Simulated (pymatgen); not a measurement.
# CaMnF₅: X-ray and neutron lines compared

CaMnF₅ (space group C2/c, No. 15), with a = 8.990 Å, b = 6.429 Å, c = 7.788 Å and β = 115.8° (computed by DFT). The two patterns below are simulations from the same structure, for X-rays of 0.4138 Å and neutrons of 2.0775 Å (without magnetic scattering). The axis Q = 4π sin θ/λ doesn’t depend on the wavelength, so lines of the same planes stand at the same place.

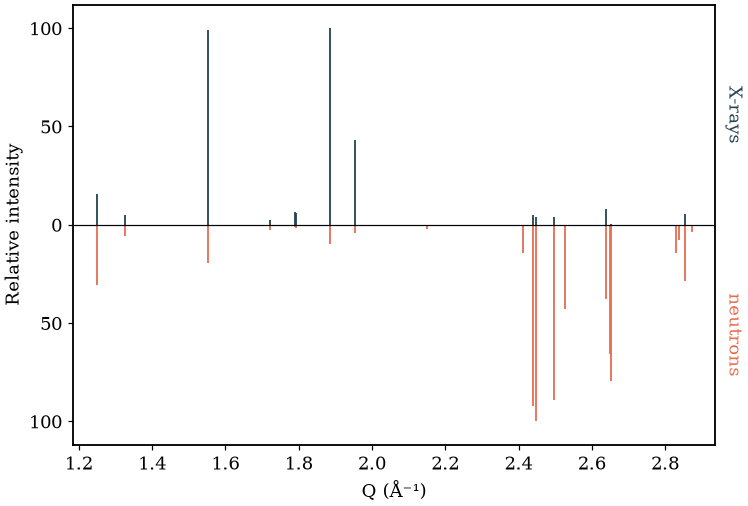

In the range that both cover, (112̄) (d = 3.331 Å) is the strongest line with X-rays and (112) (d = 2.568 Å) with neutrons. (112) goes from 4 % with X-rays to 100 % with neutrons. (112̄) goes from 100 % with X-rays to 10 % with neutrons. X-rays scatter from electrons, so Mn with 25 of them outweighs F with 9, and the atoms' scattering falls off towards high Q. Neutrons scatter from nuclei, without such a fall-off, and with scattering lengths that have nothing to do with the number of electrons: −3.7 fm for Mn, 4.7 fm for Ca and 5.7 fm for F. The negative sign of Mn means a phase opposite to that of the other nuclei. The X-ray pattern was computed with the atoms at rest, the neutron pattern with B factors of 0.7 to 0.9 Å². Both patterns are scaled to their strongest line in the range shown; lines under about 0.5 % are missing. Whether CaMnF₅ takes this structure at room conditions isn't tested here.

Wall times of the underlying runs (pymatgen, CaMnF5), all on 1 thread of Arm Neoverse V1, shared host:

| run | wall time |
| --- | --- |
| X-ray powder pattern | 1.5 s |
| neutron powder pattern | 1.5 s |
